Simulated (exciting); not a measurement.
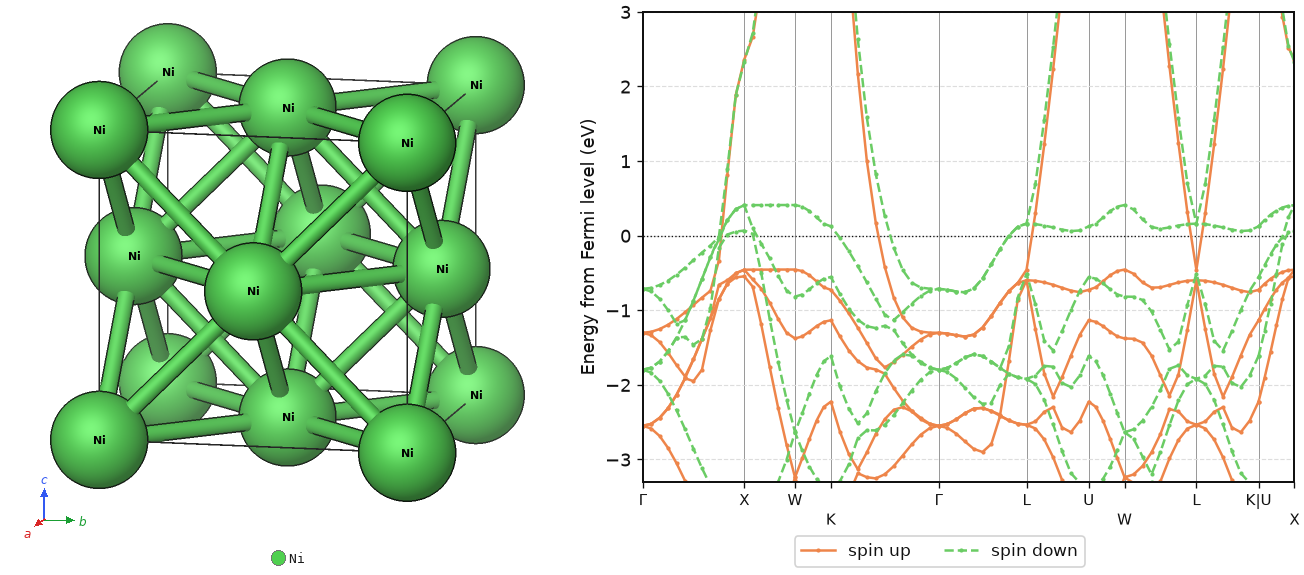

Band structure, beside the structure. Energies are counted from the Fermi level.

Structure: fcc Ni, space group Fm-3m, 1 atom in the primitive cell; cubic a = 3.475 Å.

Level of theory: PBE, all-electron LAPW+lo, shipped species files, valence relativity iora*, collinear spin, ferromagnetic start, no spin-orbit coupling, 13×13×13 k mesh, Fermi-Dirac smearing of 0.05 eV; code exciting sodium.

Metal, semiconductor or insulator?

A metal: bands cross the Fermi level along this path.

On which lines of the path do bands cross the Fermi level?

Bands cross the Fermi level on Γ–X, X–W, K–Γ, Γ–L, L–U, W–L, L–K and U–X, and not on W–K and U–W.

The run ends ferromagnetic, with 0.63 μB a cell. Bands are joined in order of energy, so crossings between the computed points show as kinks or gaps.

Cost: the PBE band structure behind this needed 1.9 min of wall time on one thread of Arm Neoverse V2. Command: `OMP_NUM_THREADS=1 exciting_smp`. The host was shared, so the time is rough.
